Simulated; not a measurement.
**Sb2Au (Fm-3m): convergence test of the k-point mesh from a Python script**

How fine a k-point mesh does Sb2Au (Fm-3m) need? A script is to give a convergence test of the k-point mesh; the system is Sb2Au (Fm-3m).

Computed with the Python package of the program. Level of theory: DFT PBE, plane waves, PAW.

### Step 1. Starting point

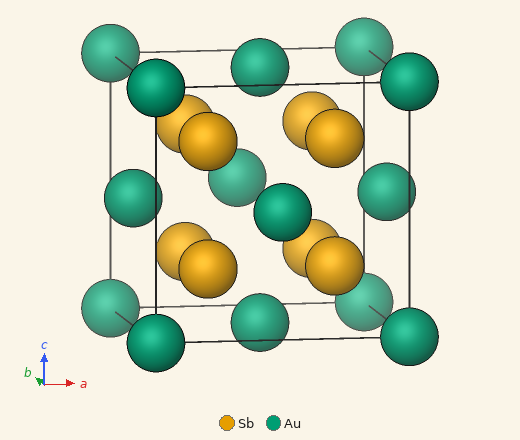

The structure that the script starts from, seen slightly off an axis (antimony amber, gold teal). The cell is the conventional one. Atoms on cell faces are repeated.

The script holds or builds the structure itself.

### Step 2. Script

sb2au.py

```python
"""k-point test for Sb2Au."""

import csv

import dft as az

system = (
    az.Lattice.fcc(6.656)
    .space_group(225)
    .atom("Sb", (0.25, 0.75, 0.75))
    .atom("Au", (0.0, 0.0, 0.0))
    .primitive()
)

model = (
    system.calculation()
    .functional("pbe")
    .basis(31 * az.Ry)
    .occupations(az.OccupationsMethod.FERMI_DIRAC, width=0.05)
)

rows = []
for value in [0.9, 0.7, 0.55, 0.45, 0.35]:
    report = model.kpoints(spacing=value).run(threads=1, pin="off").report
    rows.append((value, report["free_energy_ev"] / len(report["lattice"]["sites"]), report["n_iterations"], report["n_kpoints"]))

with open("kconv.csv", "w", newline="") as handle:
    writer = csv.writer(handle)
    writer.writerow(["spacing (1/A)", "F/atom (eV)", "iterations", "k-points"])
    writer.writerows([round(v, 5) if isinstance(v, float) else v for v in row] for row in rows)

# differences from the last row
for row in rows[:-1]:
    shift = 1000 * (row[1] - rows[-1][1])
    print(f"{row[0]}: {shift:+.2f} meV/atom" + ("  (within 5 meV)" if abs(shift) < 5 else ""))
```

### Step 3. Running it

The run is started by

```
> python sb2au.py
```

Standard output:

```text
0.9: +122.81 meV/atom
0.7: +1.76 meV/atom  (within 5 meV)
0.55: +1.76 meV/atom  (within 5 meV)
0.45: -37.89 meV/atom
```

Run time: 3.9 s. Hardware: 1 thread of AMD EPYC 7R43 (Zen 3), shared host; peak memory 0.4 GiB.

File kconv.csv afterwards:

```csv
spacing (1/A),F/atom (eV),iterations,k-points
0.9,-8705.83638,7,3
0.7,-8705.95744,7,4
0.55,-8705.95744,7,4
0.45,-8705.99709,6,8
0.35,-8705.9592,6,10
```

### Step 4. What each run gave

One row for each of the 5 runs:

```
run  k spacing  energy from run 5 (meV/atom)  SCF cycles  CPU time (s)
  1        0.9                        122.81           7          0.44
  2        0.7                          1.76           7          0.39
  3       0.55                          1.76           7           0.4
  4       0.45                        -37.89           6          0.53
  5       0.35                          0.00           6          0.65
```

Energies are free energies F = E - TS of the smeared occupations. 

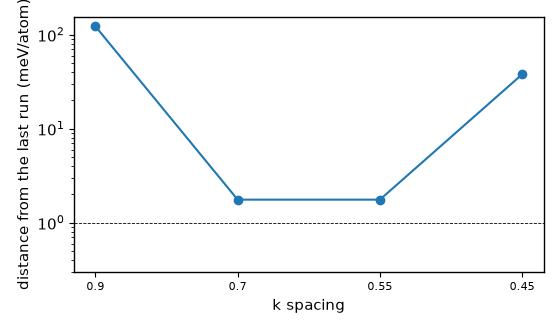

How far each run lies from the last one; the dashed line marks 1 meV/atom.

### Step 5. Results

| quantity | value |
| --- | --- |
| runs compared | 5 |
| last run but one, from the last | -37.89 meV/atom |
| within 5 meV/atom of the last run from | no earlier run |

In words: The last two runs still differ by 37.9 meV/atom, so the sweep hasn't reached convergence. The error takes both signs: k-point sampling isn't variational, and a metal's Fermi surface makes it slow. Caveats:
- The smearing is wide enough that free energy and stress hold a thermal part of the electrons.
- Spin-orbit coupling, which matters for elements this heavy, is left out.
- The starting cell is as deposited in a crystallographic database.
- Shifts are counted from the finest mesh, which is itself no proven limit.
